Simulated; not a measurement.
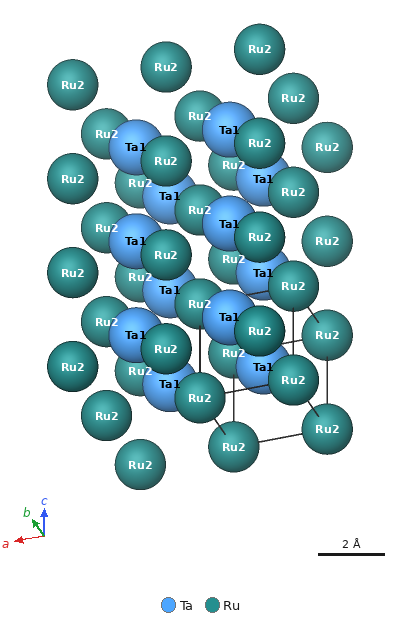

Fig. 1: The structure (spheres-only view of the cell of the calculation, repeated 2 × 2 × 3, seen at an oblique angle; atoms are numbered from 1 in the order of the input). An atom can appear more than once, as a periodic image.

Single-point calculation, with input and output: TaRu

The run: single-point calculation of TaRu (2 atoms in the cell). Method and program: DFT, PBE, plane waves, PAW, no spin polarisation.

The structure derives from an entry of the Crystallography Open Database. Figures and captions count atoms from 1; the log counts them from 0 in places.

**Input file**
```yaml
crystal:
  lattice:
    - [3.0529993009, 0.0, 0.0]
    - [0.0, 3.0529993009, 0.0]
    - [0.0, 0.0, 3.3889992239]
  atoms:
    - { symbol: Ta, position: [0.5, 0.5, 0.5] }
    - { symbol: Ru, position: [0.0, 0.0, 0.0] }
basis:
  ecutwfc: 420
  ecutrho_ratio: 4
kpoints:
  mp_grid: { grid: [12, 12, 10], shift: [0.5, 0.5, 0.5] }
hamiltonian:
  xc: pbe
scf:
  occupations: { method: gaussian, width: 0.05 }
output:
  forces: true
  stress: true
```

Run as:
```bash
dft run input.yaml --threads 4 --pin off --max-ram 9216MiB --backend cpu --events-out ev --progress --plain --runs-dir out
```

**Output**
```
Engine: dft, aarch64-unknown-linux-gnu
Pseudopotentials: kind: paw
Pseudopotential: Ta, paw, valence charge 13, recommended cutoff 420 eV (normal), Ta.paw
Pseudopotential: Ru, paw, valence charge 16, recommended cutoff 420 eV (normal), Ru.paw
Functional definition: PBE
  parameter kappa = 0.804
  parameter beta = 0.06672455060314922
  exchange = pbe_x(kappa = kappa, mu = beta*pi^2/3)
  correlation = pbe_c(beta = beta)
Crystal: 2 atoms, lattice volume = 31.588 Å³
Basis set: ecut = 420 eV, 643 PW (Γ), exchange–correlation on 48×48×48 points (8 copies of the dense FFT grid, shifted against one another)
Bands: 19, of which v1, the nominal top of the filled ones, is band 15 counted from 1 (14 counted from 0)
Symmetry: 16 space group operations
Space group: P4/mmm (ITA 123), of the structure as read, at distance tolerance 3.2e-5 Å
k-points: 105 of 1440
Non-local potential: Ta, projectors of the file, l = 0: 3, l = 1: 2, l = 2: 2, l = 3: 1
Non-local potential: Ru, projectors of the file, l = 0: 3, l = 1: 2, l = 2: 2, l = 3: 1
PAW form: soft (Blöchl's): semilocal exchange-correlation on the pseudo side does not see the compensation charge
PAW one-centre angular grid: Ta, 590 points (default); XC on 64 Gauss nodes
PAW one-centre angular grid: Ru, 590 points (default); XC on 64 Gauss nodes
Initial density: superposition of atomic densities (neutral atoms: chi_scale 0, normalization atom), corrected by the library's trained network
Initial wavefunctions: pseudopotential atomic-orbital guess
Functional: x = pbe(κ = 0.804, μ = 0.2195149727645171), c = pbe(β = 0.06672455060314922)
SCF iter   1: F=—  HF=-15811.554919 eV  |F-HF|=—  |Δ(HF+E_count)|=         —  Δρ=3.86e-3  dr2=4.04e-3  ethr=1.77e-3  ⟨swp⟩=5.5  Hψ=8383  notcnv=0
preconditioner: auto → none  [metal: Δε(μ)=0.017 eV  Ē_g=5.573 eV  σ=0.050 eV  W_gap=0.19  n_scr=6 (ndim 8)  ℏωp=23.8 eV  f_vac=0.000  D(μ)=2.03/eV (n_scr^D=18)  sad-step TF]
SCF iter   2: F=—  HF=-15811.555594 eV  |F-HF|=—  |Δ(HF+E_count)|=   6.75e-4  Δρ=2.50e-3  dr2=2.54e-3  ethr=1.39e-5  ⟨swp⟩=2.0  Hψ=4227  notcnv=0
SCF iter   3: F=—  HF=-15811.555185 eV  |F-HF|=—  |Δ(HF+E_count)|=   4.10e-4  Δρ=3.88e-4  dr2=5.38e-5  ethr=8.76e-6  ⟨swp⟩=2.2  Hψ=2480  notcnv=0
SCF iter   4: F=—  HF=-15811.555195 eV  |F-HF|=—  |Δ(HF+E_count)|=   1.01e-5  Δρ=1.70e-4  dr2=1.25e-5  ethr=1.85e-7  ⟨swp⟩=2.0  Hψ=3446  notcnv=0
iter 5 did not close the SCF: its close was put off for the readings that it lacked (scf_convergence_deferred on its scf_iter line)
SCF iter   5: F=-15811.555193 eV  HF=-15811.555193 eV  |F-HF|=5.32e-9  |Δ(HF+E_count)|=   1.90e-6  Δρ=2.42e-5  dr2=7.80e-8  ethr=4.30e-8  ⟨swp⟩=2.5  Hψ=2855  notcnv=0
SCF iter   6: F=-15811.555193 eV  HF=-15811.555193 eV  |F-HF|=1.23e-9  |Δ(HF+E_count)|=   2.87e-8  Δρ=3.98e-6  dr2=3.40e-9  ethr=2.69e-10  ⟨swp⟩=2.4  Hψ=7465  notcnv=0
SCF 1 converged in 6 iterations: F = -15811.555193 eV  dr2 = 3.40e-9
  greatest PAW one-centre occupation: 0.999 electrons in one spin orbital (limit 2), on the Ta atom at site 0 (counted from 0), in its partial waves of l = 0
```

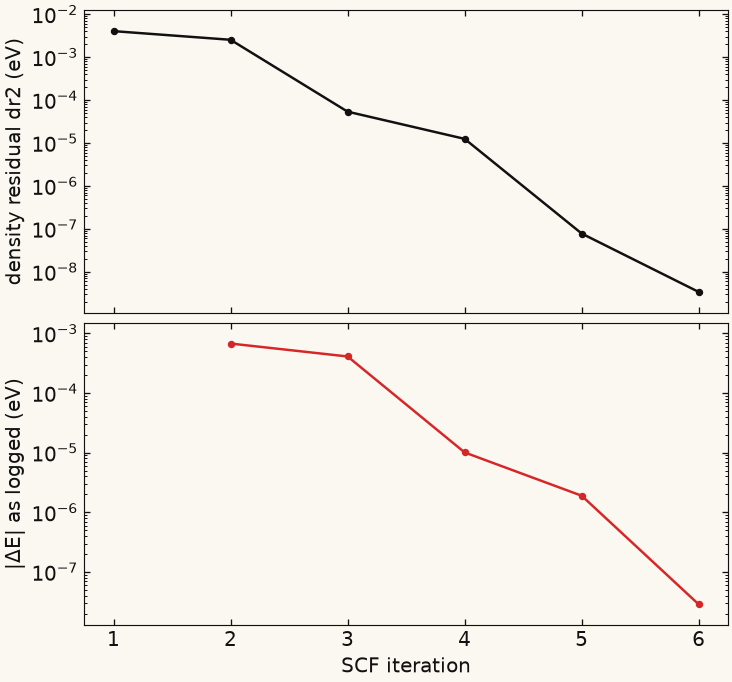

Fig. 2: Convergence of the self-consistent field: density residual dr2 and size of the energy change against the SCF iteration. The residual falls at every step.

```
SCF converged after 6 iterations
Free energy (F): -15811.555193 eV
Harris-Foulkes:  -15811.555193 eV  (|F-HF|=1.23e-9)
Internal energy: -15811.552597 eV  (E = F + TS)
E sigma→0 (E₀):  -15811.553895 eV
Entropy (-TS):   -0.002596 eV (-1.298 meV/atom)
Fermi energy:    21.473391 eV
--- Per-component energies (eV) ---
  E_band       = -171.187647
  E_kinetic    = 880.681369
  E_local      = -1923.379407  (includes V_loc(G=0)·N_el)
  E_nonlocal   = 357.325297
  E_hartree    = 646.401272
  E_xc         = -409.491927
  E_vxc        = -443.881196  (∫ρ·V_xc dr)
  E_paw        = -11857.374238  (= ΣΔE_a)
  E_vpaw       = -334.735165  (= ΣTr[D̂ρ^β])
  E_aug_tail   = -0.000023  (compensation charges beyond the density's cutoff)
  E_ewald      = -3505.714941
  E_smearing   = -0.002596  (= −TS)
  E_closure    = 0.000000  (closes the sum)
  Σ components = -15811.555193   (vs F -15811.555193, Δ=0.00e0)
--- Forces (eV/Å), atoms counted from 1 ---
  atom   1  Ta     0.00000000     0.00000000     0.00000000
  atom   2  Ru    -0.00000000    -0.00000000     0.00000000
  max |Σ_I F_I| component: 1.85e-29 eV/Å
--- Stress (GPa, compression-positive) ---
        2.943067       0.000000       0.000000
        0.000000       2.943067       0.000000
        0.000000       0.000000       3.818335
  P = ⅓ Tr σ = 3.2348 GPa (32.348 kbar)
```

**Results in brief**

| quantity | value |
| --- | --- |
| outcome | converged |
| space group (tolerance 0.01 Å) | P4/mmm (123) |
| electrons treated | 29 |
| free energy | −15811.5552 eV |
| Fermi energy | 21.473 eV |
| pressure | 3.23 GPa |
| largest force (length of the vector) | under 0.001 eV/Å |
| hardware | 4 threads of Arm Neoverse V1, 24 GiB of memory available, shared host |
| wall time | 1 s (CPU time 3.5 s) |
| peak memory | 0.36 GiB |

Settings chosen away from the usual ones: kpoints.mp_grid.shift = [0.5, 0.5, 0.5]. Spin–orbit coupling is left out, which matters for Ta.
